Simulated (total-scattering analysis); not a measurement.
# Which pairs make the peaks of G(r)? The case of liquid RbBr

300 atoms of liquid RbBr at 1600 K were simulated by classical molecular dynamics, Lennard-Jones and Coulomb ion parameters for SPC/E (Joung and Cheatham, J. Phys. Chem. B 112, 9020 (2008)), full charges. The density is 1.88 g/cm³. All curves are averages over 8.4 ps. How it was made: 300 atoms placed at random at 2.89 g/cm³, melted at 1800 K for 8 ps, cooled at 200 K/ps. Whether it lies above its melting point isn't tested.

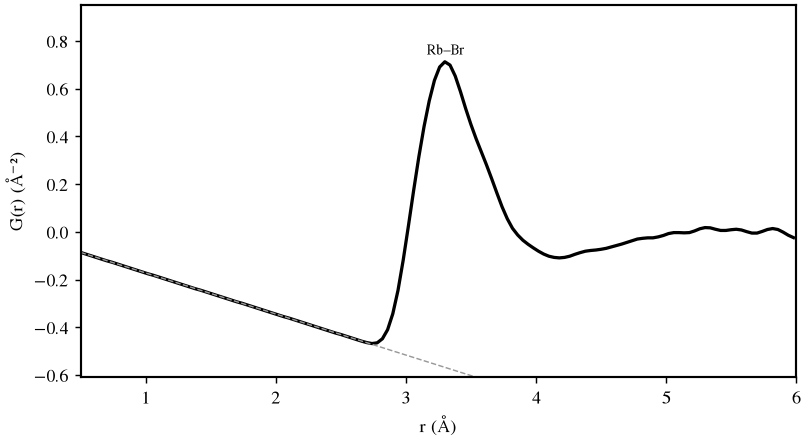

Here the peak at 3.30 Å comes mainly from Rb–Br pairs. Each Rb has 4.6 Br neighbours up to 5.16 Å, the first minimum of that pair's own function. At small r no two atoms meet, and G(r) follows −4πρ₀r (dashed) with ρ₀ = 0.0137 atoms per Å³. Measured curves are checked by that slope. The curve includes the broadening of a measurement up to Q = 30 Å⁻¹ with a Lorch window. It is the one for X-rays.

Measured cost: 10 s on 1 thread of Arm Neoverse V2, shared host (LAMMPS, dynamics of 13127 steps in all, RbBr, 300 atoms).
